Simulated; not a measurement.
# GeS: Seebeck coefficient, conductivity and power factor with holes

GeS (space group Pnma, No. 62), a = 10.481 Å, b = 3.646 Å and c = 4.299 Å, at 300 K. Bands from the unnamed code (PBE, 6 × 14 × 12 k-points) were interpolated to a fine mesh. Transport follows from them with one relaxation time τ for all states and with bands that stay as they are when carriers are added. The cell is the measured one.

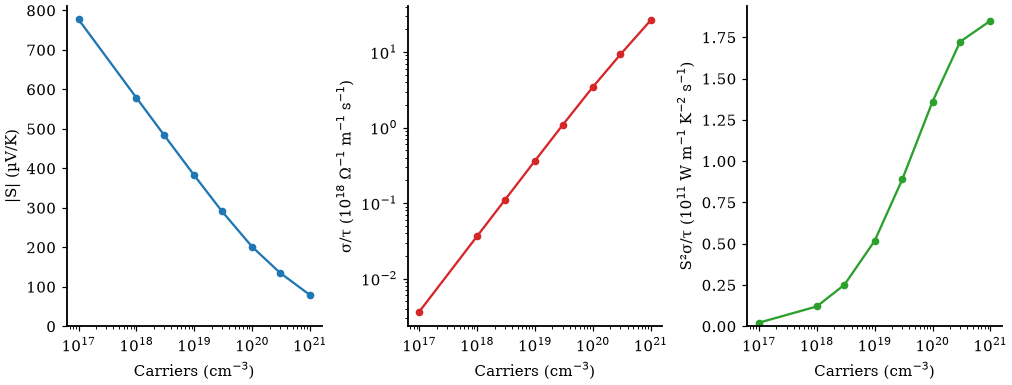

|S| falls with doping while the conductivity rises, so their combination S²σ has a best doping. Here S²σ/τ still rises at 10²¹ cm⁻³, the heaviest doping shown, where |S| is 79 µV/K. To turn this into a power factor one needs τ, which these bands don't give: with τ = 10 fs it would be 18 µW cm⁻¹ K⁻². Whether the crystal can be doped that far is another question. The bands have no spin–orbit coupling, which in a crystal with Ge shifts and splits the band edges somewhat.

Values given without a source come from calculations.

Wall times in the study that this comes from, which may hold more runs than are used here (unnamed code, PBE, GeS, 8 atoms, cutoff 420 eV), all on 4 threads of Arm Neoverse V2, shared host:

| run | k-mesh | dense mesh | runs | wall time |
| --- | --- | --- | --- | --- |
| SCF | 2×6×4 | – | 1 | 5.1 s |
| relaxation of atoms | 4×8×6 | – | 1 | 34 s |
| SCF, dense-mesh levels and bands, from a saved state | 4×8×6 | 6×14×12 | 1 | 26 s |
| SCF and states at listed k-points, from a saved state | 4×8×6 | – | 3 | 10 to 26 s each |
